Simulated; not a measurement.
## Run report: Eu, single-point calculation

- system: Eu (Fm-3m, 2 atoms in the cell)
- method: DFT, PBE, PAW with the program's default frozen-core files, scalar-relativistic, no spin polarisation

The structure derives from a Materials Project entry. It belongs to a series of runs on one base structure; here: no spin polarisation, PAW files. Figures and captions count atoms from 1; the log counts them from 0 in places.

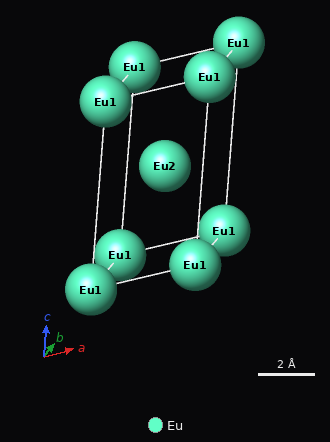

The input geometry (spheres-only view of the reduced cell, seen slightly off an axis; atoms are numbered from 1 in the order of the input).

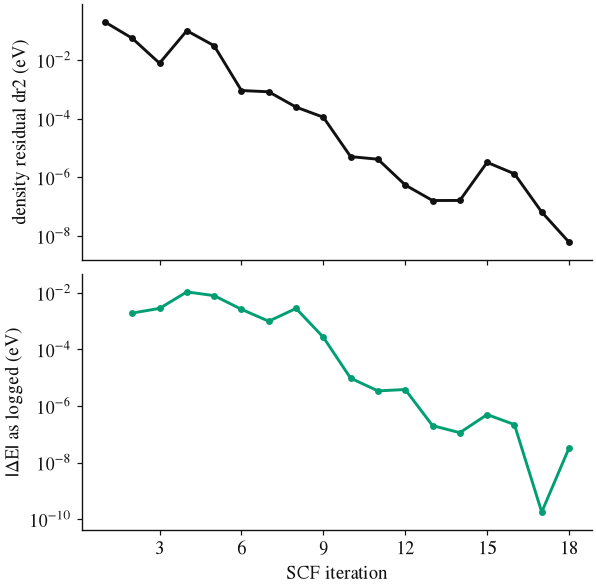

Convergence of the self-consistent field: density residual dr2 and size of the energy change against the SCF iteration. The residual falls unevenly and jumps up by a factor of two or more 2 times on the way down.

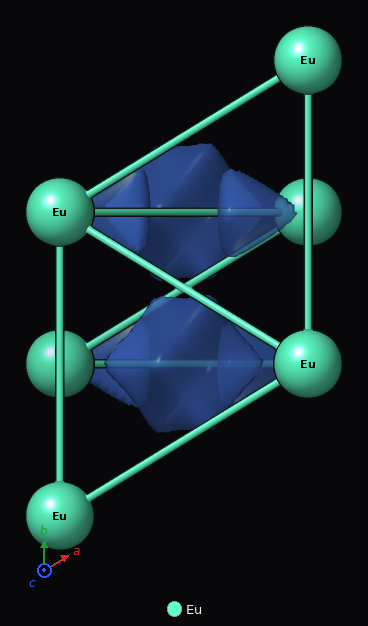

Isosurface of the electron localisation function at 0.45 (blue), seen along the c axis. Core shells and regions of very low density are left out. Sticks mark near contacts. The outline is the calculation cell. Profiles from the grid: Eu–Eu (3.94 Å): the ELF is about 0.15 at the midpoint (no shared electron pair). The fields are those of the smooth PAW valence density.

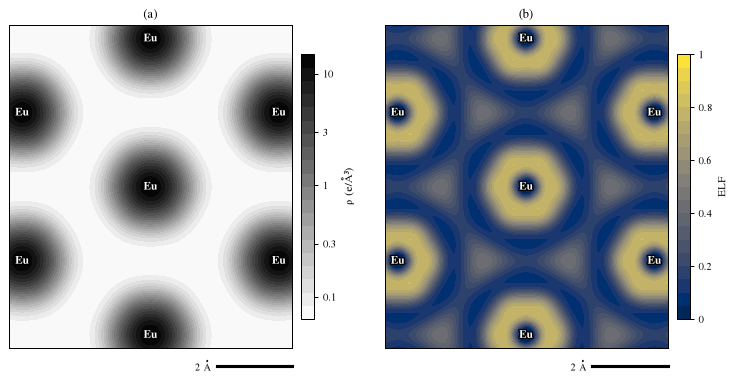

(a) valence electron density; (b) electron localisation function on the (111) plane of the calculation cell. The plane passes through Eu nuclei. Eu–Eu (3.94 Å): the density is about 0.06 e/Å³ at the midpoint; the ELF is about 0.15 at the midpoint; no localised pair between them. Away from the nuclei the density in this plane falls to 0.06 e/Å³ at its lowest. The strong features right at Eu lie inside the PAW spheres (semicore, d or f shells) and say nothing about bonding.

The input that produced these results follows, with the program's output.

**Input**
```yaml
crystal:
  lattice:
    - [0.0, 2.7893026914, 2.7893026914]
    - [-2.7893026914, 2.7893026914, 0.0]
    - [-2.7893026914, -2.7893026914, 5.5786053828]
  atoms:
    - { symbol: Eu, position: [0.0, 0.0, 0.0] }
    - { symbol: Eu, position: [0.0, 0.5, 0.5] }
kpoints:
  mp_grid: { grid: [8, 8, 8] }
scf:
  occupations: { method: fermi_dirac, width: 0.08 }
hamiltonian:
  xc: pbe
  pseudopotentials: { kind: paw }
output:
  forces: true
  stress: true
  eigenvalues: true
  write_density: true
  write_potential: true
  elf: true
  volumetric_format: npy
```

Command:
```bash
dft run input.yaml --threads 1 --pin off --max-ram 3072MiB --backend cpu --events-out ev --progress --plain --runs-dir out
```

**The program's output**
```
band count auto-derived: 30 (N_el = 34.0; filled up to band 17; 21 by the electrons, moments and atoms)
Engine: dft, aarch64-unknown-linux-gnu
Pseudopotentials: kind: paw
Pseudopotential: Eu, paw, valence charge 17, recommended cutoff 420 eV (normal), Eu.paw
Functional definition: PBE
  parameter kappa = 0.804
  parameter beta = 0.06672455060314922
  exchange = pbe_x(kappa = kappa, mu = beta*pi^2/3)
  correlation = pbe_c(beta = beta)
Crystal: 2 atoms, lattice volume = 86.805 Å³
Basis set: ecut = 420 eV, 1731 PW (Γ), exchange–correlation on 54×54×96 points (8 copies of the dense FFT grid, shifted against one another)
Bands: 30, of which v1, the nominal top of the filled ones, is band 17 counted from 1 (16 counted from 0)
Symmetry: 24 space group operations
Space group: Fm-3m (ITA 225), of the structure as read, at distance tolerance 4.4e-5 Å
k-points: 65 of 512
Non-local potential: Eu, projectors of the file, l = 0: 3, l = 1: 2, l = 2: 2, l = 3: 3
PAW form: soft (Blöchl's): semilocal exchange-correlation on the pseudo side does not see the compensation charge
PAW one-centre angular grid: Eu, 590 points (default); XC on 64 Gauss nodes
Initial density: superposition of atomic densities (neutral atoms: chi_scale 0, normalization atom), corrected by the library's trained network
Initial wavefunctions: pseudopotential atomic-orbital guess
Functional: x = pbe(κ = 0.804, μ = 0.2195149727645171), c = pbe(β = 0.06672455060314922)
SCF iter   1: F=—  HF=-17518.911055 eV  |F-HF|=—  |Δ(HF+E_count)|=         —  Δρ=1.64e-2  dr2=1.97e-1  ethr=1.77e-3  ⟨swp⟩=5.0  Hψ=6914  notcnv=0
preconditioner: auto → Kerker (q_TF=auto, 2.334 Å⁻¹)  [metal: Δε(μ)=0.001 eV  Ē_g=8.961 eV  σ=0.080 eV  W_gap=0.00  n_scr=22 (ndim 8)  ℏωp=21.8 eV  f_vac=0.000  D(μ)=73.68/eV (n_scr^D=2814)]
SCF iter   2: F=—  HF=-17518.909129 eV  |F-HF|=—  |Δ(HF+E_count)|=   1.93e-3  Δρ=8.60e-3  dr2=5.50e-2  ethr=5.79e-4  ⟨swp⟩=1.1  Hψ=2475  notcnv=0
SCF iter   3: F=—  HF=-17518.911949 eV  |F-HF|=—  |Δ(HF+E_count)|=   2.82e-3  Δρ=4.66e-3  dr2=7.74e-3  ethr=1.62e-4  ⟨swp⟩=1.0  Hψ=1950  notcnv=0
SCF iter   4: F=—  HF=-17518.922792 eV  |F-HF|=—  |Δ(HF+E_count)|=   1.08e-2  Δρ=1.96e-2  dr2=9.95e-2  ethr=2.28e-5  ⟨swp⟩=1.0  Hψ=1950  notcnv=0  recentre
SCF iter   5: F=—  HF=-17518.914813 eV  |F-HF|=—  |Δ(HF+E_count)|=   7.98e-3  Δρ=1.09e-2  dr2=3.06e-2  ethr=2.28e-5  ⟨swp⟩=1.0  Hψ=1950  notcnv=0
SCF iter   6: F=—  HF=-17518.912197 eV  |F-HF|=—  |Δ(HF+E_count)|=   2.62e-3  Δρ=2.06e-3  dr2=9.10e-4  ethr=2.28e-5  ⟨swp⟩=1.0  Hψ=1950  notcnv=0
SCF iter   7: F=—  HF=-17518.913190 eV  |F-HF|=—  |Δ(HF+E_count)|=   9.93e-4  Δρ=1.63e-3  dr2=8.23e-4  ethr=2.68e-6  ⟨swp⟩=1.8  Hψ=2620  notcnv=0
SCF iter   8: F=—  HF=-17518.916001 eV  |F-HF|=—  |Δ(HF+E_count)|=   2.81e-3  Δρ=7.49e-4  dr2=2.48e-4  ethr=2.42e-6  ⟨swp⟩=2.1  Hψ=2912  notcnv=0
SCF iter   9: F=—  HF=-17518.916271 eV  |F-HF|=—  |Δ(HF+E_count)|=   2.70e-4  Δρ=4.49e-4  dr2=1.12e-4  ethr=7.29e-7  ⟨swp⟩=3.0  Hψ=3487  notcnv=0
SCF iter  10: F=—  HF=-17518.916262 eV  |F-HF|=—  |Δ(HF+E_count)|=   9.63e-6  Δρ=1.24e-4  dr2=5.08e-6  ethr=3.29e-7  ⟨swp⟩=1.0  Hψ=1950  notcnv=0
SCF iter  11: F=—  HF=-17518.916265 eV  |F-HF|=—  |Δ(HF+E_count)|=   3.42e-6  Δρ=1.55e-4  dr2=4.14e-6  ethr=1.49e-8  ⟨swp⟩=1.0  Hψ=1972  notcnv=0
SCF iter  12: F=—  HF=-17518.916261 eV  |F-HF|=—  |Δ(HF+E_count)|=   3.83e-6  Δρ=3.54e-5  dr2=5.48e-7  ethr=1.22e-8  ⟨swp⟩=1.0  Hψ=1950  notcnv=0
SCF iter  13: F=—  HF=-17518.916261 eV  |F-HF|=—  |Δ(HF+E_count)|=   2.03e-7  Δρ=2.49e-5  dr2=1.62e-7  ethr=1.61e-9  ⟨swp⟩=1.0  Hψ=1980  notcnv=0
SCF iter  14: F=—  HF=-17518.916261 eV  |F-HF|=—  |Δ(HF+E_count)|=   1.14e-7  Δρ=2.52e-5  dr2=1.63e-7  ethr=2.94e-10  ⟨swp⟩=8.9  Hψ=12362  notcnv=0
SCF iter  15: F=—  HF=-17518.916262 eV  |F-HF|=—  |Δ(HF+E_count)|=   4.98e-7  Δρ=1.11e-4  dr2=3.24e-6  ethr=4.76e-10  ⟨swp⟩=2.3  Hψ=3472  notcnv=0  recentre
SCF iter  16: F=—  HF=-17518.916262 eV  |F-HF|=—  |Δ(HF+E_count)|=   2.21e-7  Δρ=6.87e-5  dr2=1.32e-6  ethr=4.76e-10  ⟨swp⟩=2.0  Hψ=3173  notcnv=0
SCF iter  17: F=—  HF=-17518.916262 eV  |F-HF|=—  |Δ(HF+E_count)|=  1.78e-10  Δρ=1.53e-5  dr2=6.58e-8  ethr=2.94e-10  ⟨swp⟩=7.0  Hψ=13486  notcnv=0
SCF iter  18: F=-17518.916262 eV  HF=-17518.916262 eV  |F-HF|=8.22e-10  |Δ(HF+E_count)|=   3.27e-8  Δρ=3.71e-6  dr2=6.17e-9  ethr=1.94e-10  ⟨swp⟩=7.5  Hψ=11475  notcnv=0
SCF 1 converged in 18 iterations: F = -17518.916262 eV  dr2 = 6.17e-9
  greatest PAW one-centre occupation: 0.992 electrons in one spin orbital (limit 2), on the Eu atom at site 1 (counted from 0), in its partial waves of l = 0
SCF converged after 18 iterations
Free energy (F): -17518.916262 eV
Harris-Foulkes:  -17518.916262 eV  (|F-HF|=8.22e-10)
Internal energy: -17517.592166 eV  (E = F + TS)
E sigma→0 (E₀):  -17518.254214 eV
Entropy (-TS):   -1.324096 eV (-662.048 meV/atom)
Fermi energy:    8.702604 eV
--- Per-component energies (eV) ---
  E_band       = -113.380329
  E_kinetic    = 713.886610
  E_local      = -4313.425854  (includes V_loc(G=0)·N_el)
  E_nonlocal   = 914.935458
  E_hartree    = 1692.775738
  E_xc         = -358.230953
  E_vxc        = -410.200485  (∫ρ·V_xc dr)
  E_paw        = -12747.342822  (= ΣΔE_a)
  E_vpaw       = -404.125540  (= ΣTr[D̂ρ^β])
  E_aug_tail   = -0.000000  (compensation charges beyond the density's cutoff)
  E_ewald      = -3420.190343
  E_smearing   = -1.324096  (= −TS)
  E_closure    = 0.000000  (closes the sum)
  Σ components = -17518.916262   (vs F -17518.916262, Δ=0.00e0)
--- Forces (eV/Å), atoms counted from 1 ---
  atom   1  Eu    -0.00000000     0.00000000     0.00000000
  atom   2  Eu    -0.00000000     0.00000000     0.00000000
  max |Σ_I F_I| component: 3.42e-29 eV/Å
--- Stress (GPa, compression-positive) ---
       -4.054357      -0.006828       0.006828
       -0.006828      -4.054357       0.006828
        0.006828       0.006828      -4.054357
  P = ⅓ Tr σ = -4.0544 GPa (-40.544 kbar)
--- Band table (eV; the first three rows and the last of 65) ---
  k-point 0: bands = ["-32.3747", "-32.3462", "-11.4776", "-11.1290", "-11.1290", "-11.0747", "-11.0745", "-11.0745", "4.7950", "7.3248", "8.5102", "8.5506", "8.6421", "8.6421", "8.6424", "8.6431", "8.6964", "8.6964", "8.7690", "8.7690", "8.8586", "8.8589", "8.8589", "8.8636", "9.6883", "10.6727", "10.6727", "10.8352", "10.8353", "10.8353"]
  k-point 1: bands = ["-32.3736", "-32.3473", "-11.4630", "-11.1269", "-11.1269", "-11.0908", "-11.0766", "-11.0766", "4.8783", "7.2270", "8.5099", "8.5547", "8.6296", "8.6401", "8.6448", "8.6448", "8.6977", "8.6977", "8.7655", "8.7655", "8.8504", "8.8504", "8.8588", "8.8634", "9.6649", "10.7098", "10.7098", "10.7501", "10.8818", "10.8818"]
  k-point 2: bands = ["-32.3706", "-32.3504", "-11.4211", "-11.1363", "-11.1211", "-11.1211", "-11.0825", "-11.0825", "5.1210", "6.9341", "8.5096", "8.5587", "8.6014", "8.6334", "8.6528", "8.6528", "8.6991", "8.6991", "8.7593", "8.7593", "8.8287", "8.8287", "8.8593", "8.8629", "9.6637", "10.5293", "10.8125", "10.8125", "10.9955", "10.9955"]
  k-point 64: bands = ["-32.3415", "-32.3376", "-11.4224", "-11.3882", "-11.3080", "-11.2350", "-11.1903", "-11.1628", "8.1081", "8.2045", "8.5213", "8.6440", "8.6518", "8.6656", "8.6845", "8.7118", "8.7265", "8.7273", "8.7430", "8.7486", "8.7559", "8.7571", "8.7820", "8.8310", "8.8957", "9.1564", "10.0417", "10.1324", "11.4344", "12.4712"]
```

**File rho_z.tsv**
```
# z_ang	rho[e/angstrom^3]
# format = dft-planar-average/11
# lattice	0.000000000	2.789302691	2.789302691
# lattice	-2.789302691	2.789302691	0.000000000
# lattice	-2.789302691	-2.789302691	5.578605383
# sites	2
# site	63	0.000000000	0.000000000	0.000000000
# site	63	-2.789302691	0.000000000	2.789302691
0.000000	1.089310e0
0.142341	1.033253e0
0.284682	8.825561e-1
0.427023	6.836525e-1
0.569364	4.894988e-1
0.711705	3.329647e-1
0.854046	2.215736e-1
0.996387	1.494775e-1
1.138728	1.069445e-1
1.281069	8.389558e-2
1.423410	7.220755e-2
1.565751	6.683948e-2
1.708092	6.529580e-2
1.850433	6.683948e-2
1.992774	7.220755e-2
2.135115	8.389558e-2
2.277456	1.069445e-1
2.419797	1.494775e-1
2.562138	2.215736e-1
2.704479	3.329647e-1
2.846820	4.894988e-1
2.989161	6.836525e-1
3.131502	8.825561e-1
3.273843	1.033253e0
3.416184	1.089310e0
3.558525	1.033253e0
3.700866	8.825561e-1
3.843207	6.836525e-1
3.985548	4.894988e-1
4.127889	3.329647e-1
4.270230	2.215736e-1
4.412571	1.494775e-1
4.554912	1.069445e-1
4.697253	8.389558e-2
4.839594	7.220755e-2
4.981935	6.683948e-2
5.124276	6.529580e-2
5.266617	6.683948e-2
5.408958	7.220755e-2
5.551299	8.389558e-2
5.693640	1.069445e-1
5.835981	1.494775e-1
5.978322	2.215736e-1
6.120663	3.329647e-1
6.263004	4.894988e-1
6.405345	6.836525e-1
6.547686	8.825561e-1
6.690027	1.033253e0
```

**File v_z.tsv**
```
# z_ang	v_es[eV]	v_tot[eV]
# format = dft-planar-average/11
# xc	pbe
# density_cutoff_ev	1680
# datasets	Eu=:simpson_from_first_knot:soft
# lattice	0.000000000	2.789302691	2.789302691
# lattice	-2.789302691	2.789302691	0.000000000
# lattice	-2.789302691	-2.789302691	5.578605383
# sites	2
# site	63	0.000000000	0.000000000	0.000000000
# site	63	-2.789302691	0.000000000	2.789302691
0.000000	-2.644181e0	-1.354919e1
0.142341	-2.300235e0	-1.315023e1
0.284682	-1.330527e0	-1.199254e1
0.427023	1.224466e-1	-1.018408e1
0.569364	1.896129e0	-7.888355e0
0.711705	3.808194e0	-5.330913e0
0.854046	5.662858e0	-2.799658e0
0.996387	7.253080e0	-5.953627e-1
1.138728	8.444330e0	1.087602e0
1.281069	9.282804e0	2.259770e0
1.423410	9.845767e0	3.005714e0
1.565751	1.017119e1	3.381001e0
1.708092	1.027818e1	3.480180e0
1.850433	1.017119e1	3.381001e0
1.992774	9.845767e0	3.005714e0
2.135115	9.282804e0	2.259770e0
2.277456	8.444330e0	1.087602e0
2.419797	7.253080e0	-5.953627e-1
2.562138	5.662858e0	-2.799658e0
2.704479	3.808194e0	-5.330913e0
2.846820	1.896129e0	-7.888355e0
2.989161	1.224466e-1	-1.018408e1
3.131502	-1.330527e0	-1.199254e1
3.273843	-2.300235e0	-1.315023e1
3.416184	-2.644181e0	-1.354919e1
3.558525	-2.300235e0	-1.315023e1
3.700866	-1.330527e0	-1.199254e1
3.843207	1.224466e-1	-1.018408e1
3.985548	1.896129e0	-7.888355e0
4.127889	3.808194e0	-5.330913e0
4.270230	5.662858e0	-2.799658e0
4.412571	7.253080e0	-5.953627e-1
4.554912	8.444330e0	1.087602e0
4.697253	9.282804e0	2.259770e0
4.839594	9.845767e0	3.005714e0
4.981935	1.017119e1	3.381001e0
5.124276	1.027818e1	3.480180e0
5.266617	1.017119e1	3.381001e0
5.408958	9.845767e0	3.005714e0
5.551299	9.282804e0	2.259770e0
5.693640	8.444330e0	1.087602e0
5.835981	7.253080e0	-5.953627e-1
5.978322	5.662858e0	-2.799658e0
6.120663	3.808194e0	-5.330913e0
6.263004	1.896129e0	-7.888355e0
6.405345	1.224466e-1	-1.018408e1
6.547686	-1.330527e0	-1.199254e1
6.690027	-2.300235e0	-1.315023e1
```

**Results in brief**

```tsv
quantity	value
outcome	converged
space group (tolerance 0.01 Å)	Fm-3m (225)
electrons treated	34
free energy	−17518.9163 eV
Fermi energy	8.703 eV
pressure	−4.05 GPa
largest force (length of the vector)	under 0.001 eV/Å
hardware	1 thread of Arm Neoverse V1, 24 GiB of memory available, shared host
wall time	18 s
peak memory	0.41 GiB
```

**Notes**

The f shell of Eu is treated without spin polarisation, U or localised f states, so volume, moduli and energies can differ much from those of the real material.
